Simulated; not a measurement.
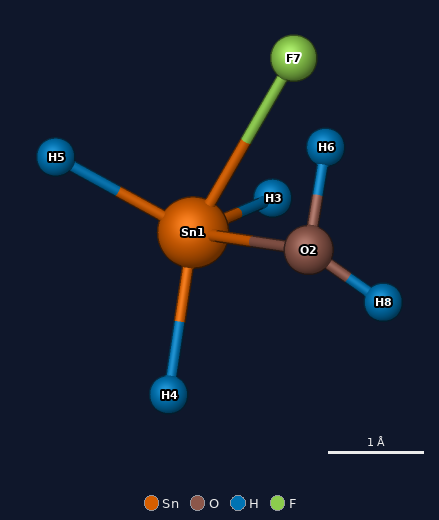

The structure as given in the input (ball-and-stick view, seen at a tilt; atoms are numbered from 1 in the order of the input). Sticks mark near contacts. Bond lengths as drawn: F–Sn 2.27 Å, H–O 0.96 to 1.12 Å, H–Sn 1.69 to 1.73 Å and O–Sn 2.16 Å.

**Single-point calculation of SnH$_{5}$OF**

- system: SnH$_{5}$OF
- method: RKS PBE0-D4/def2-TZVPP

The geometry is a transition state. The reaction was set up to form Sn1–F7 and O2–H6 and to break Sn1–O2 and H6–F7 (atoms counted from 1 in the order of the input); sticks are drawn by distance alone. The geometry comes from this level: PBE0-D4/def2-TZVP.

**Input file**
```yaml
crystal:
  periodic: [false, false, false]
  atoms:
    - {symbol: Sn, position_ang: [-0.068030, -0.716805, 0.482652]}
    - {symbol: O, position_ang: [0.765520, 0.861516, -0.737071]}
    - {symbol: H, position_ang: [-1.539491, -1.370041, -0.060758]}
    - {symbol: H, position_ang: [1.194831, -1.762544, -0.057708]}
    - {symbol: H, position_ang: [0.164243, -0.354116, 2.119600]}
    - {symbol: H, position_ang: [-0.175963, 1.365357, -0.402562]}
    - {symbol: F, position_ang: [-1.159308, 1.267244, 0.339883]}
    - {symbol: H, position_ang: [0.818298, 0.709490, -1.684037]}
basis:
  gaussian: {orbitals: def2-TZVPP}
hamiltonian: {xc: pbe0, dispersion: d4}
output: {orbitals: {seedname: orbitals}}
```

Hardware: 4 threads of Intel Xeon, 180 GiB of memory available, shared host.

Command:
```bash
dft run in.yaml --threads 4 --pin off --events-out ev --progress --plain --max-ram 9574MiB
```

**Output**
```
Functional definition: PBE0
  name "PBE0"
  cite "Adamo & Barone, J. Chem. Phys. 110, 6158 (1999) doi:10.1063/1.478522"
  cite "Perdew, Burke & Ernzerhof, Phys. Rev. Lett. 77, 3865 (1996) doi:10.1103/PhysRevLett.77.3865"
  parent pbe
  parameter a = 0.25
  parameter kappa = 0.804
  parameter beta = 0.06672455060314922
  exchange = (1 - a)*pbe_x(kappa = kappa, mu = beta*pi^2/3) + a*exact_x
  correlation = pbe_c(beta = beta)
1063 factors; their error is unknown
mean field evaluation 1: about -10669.1216 eV, gradient 5.7e1 eV
mean field evaluation 2: about -10660.8492 eV, gradient 9.0e1 eV
mean field evaluation 4: about -10674.0568 eV, gradient 3.9e0 eV
mean field evaluation 8: about -10674.0785 eV, gradient 2.8e-2 eV
mean field evaluation 16: about -10674.1670 eV, gradient 4.5e-5 eV
mean field -10674.16703422 eV, -392.2684032973 hartree, gradient 4.5e-5 eV, S^2 0.000000; 0 other end points of the search recorded, 0 dependent functions left out
reference -10674.16706788 eV, -392.2684045343 hartree; 22, 22 occupied and 160, 160 virtual orbitals, 1063 factors
Total energy: -10674.26367907 eV, -392.2719549299 hartree
```

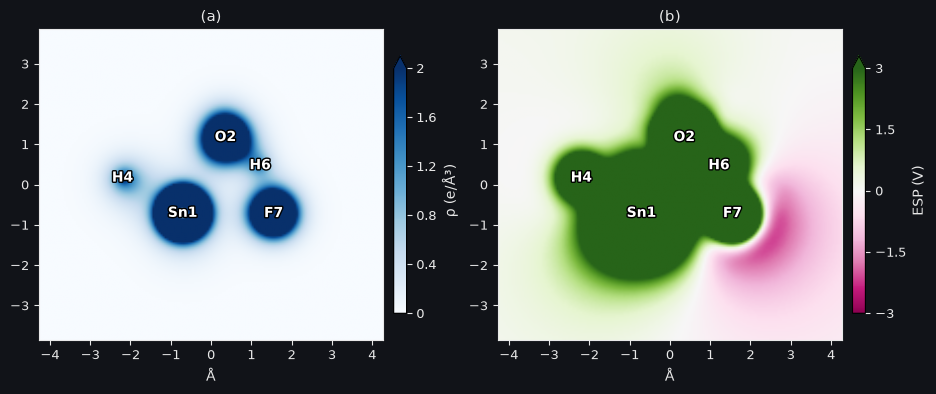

(a) electron density; (b) electrostatic potential on the plane of atoms O2, Sn1 and H4. The plane passes through Sn, O, H and F nuclei. Sn–F (2.27 Å): ρ is about 0.37 e/Å³ halfway.

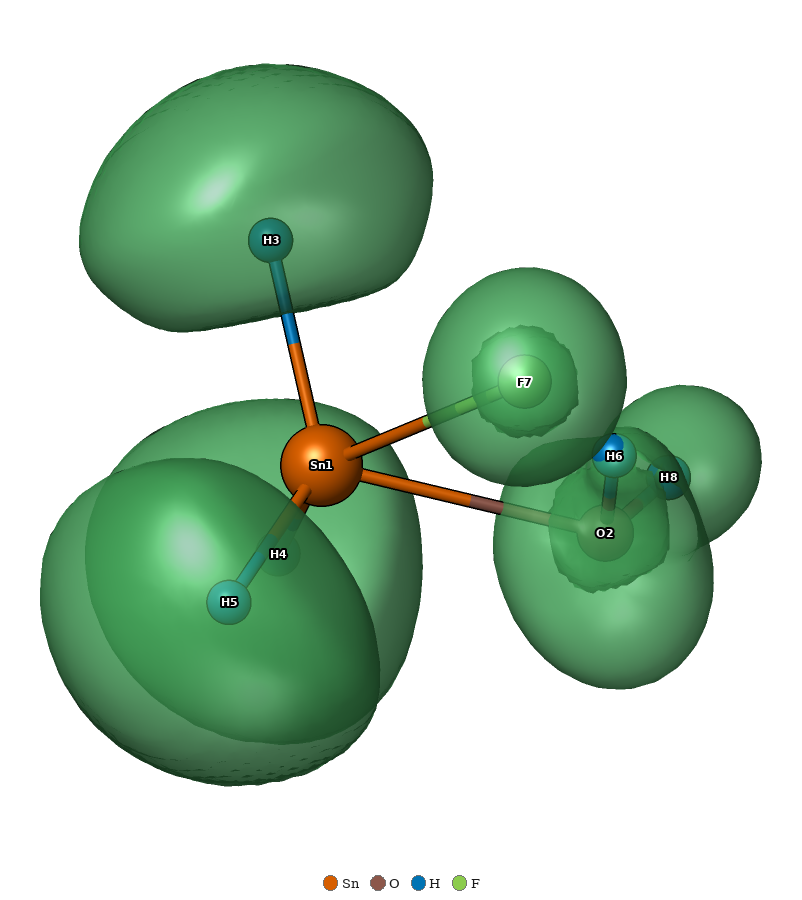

Isosurface of the electron localisation function at 0.75 (green), seen from the side. Only the valence region is drawn (cores and ρ < 0.01 e/Å³ removed). Values along some short contacts: Sn–O (2.16 Å): the ELF peaks at about 0.85 in the valence shell of O, 0.6 Å from its nucleus, and drops to about 0.15 between the two atoms. Sn–F (2.27 Å): the ELF is about 0.10 at the midpoint.

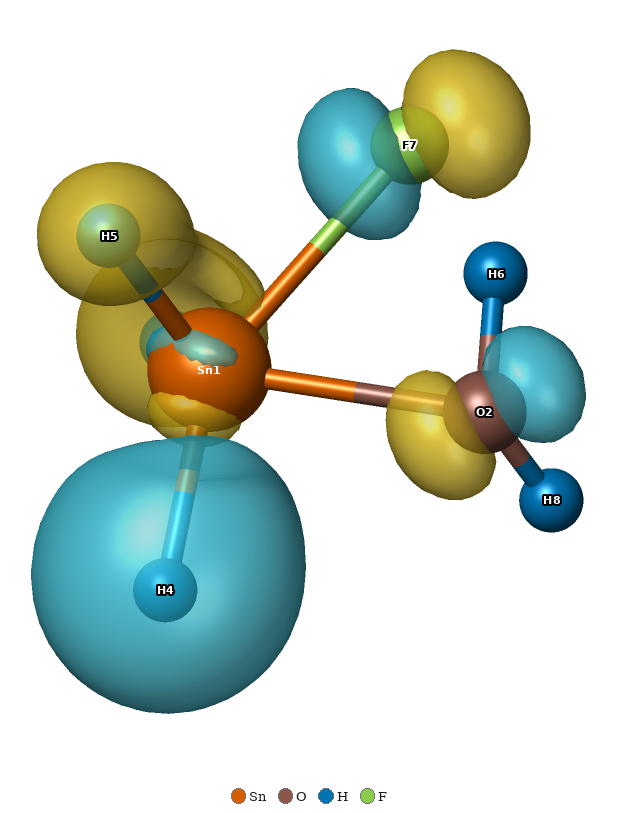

One frontier orbital at ±0.15 Å⁻³ᐟ² (yellow and cyan are the two phases), seen face on. The HOMO, at −8.45 eV. By Hirshfeld shares it lies mainly on H4 (30 %), Sn1 (30 %), F7 (15 %) and H3 (10 %).

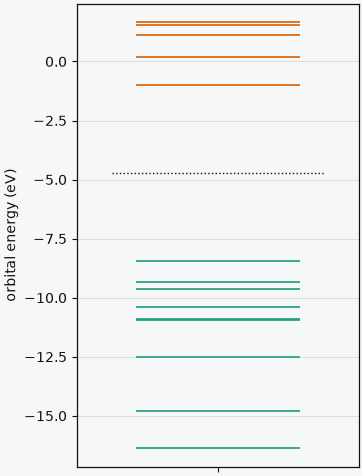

Orbital energies near the frontier; the dotted line parts filled from empty levels, and levels within 0.02 eV of each other stand side by side. Highest filled −8.45 eV, lowest empty −0.98 eV, 7.47 eV apart.

**Key numbers**

- outcome: converged
- total energy: −10674.2637 eV
- mean-field energy: −10674.1671 eV
- dispersion energy: −0.0966 eV
- SCF solution under orbital rotations: stable
- HOMO: −8.45 eV
- LUMO: −0.98 eV
- wall time: 1.9 s (CPU time 4.9 s)
- peak memory: 0.38 GiB
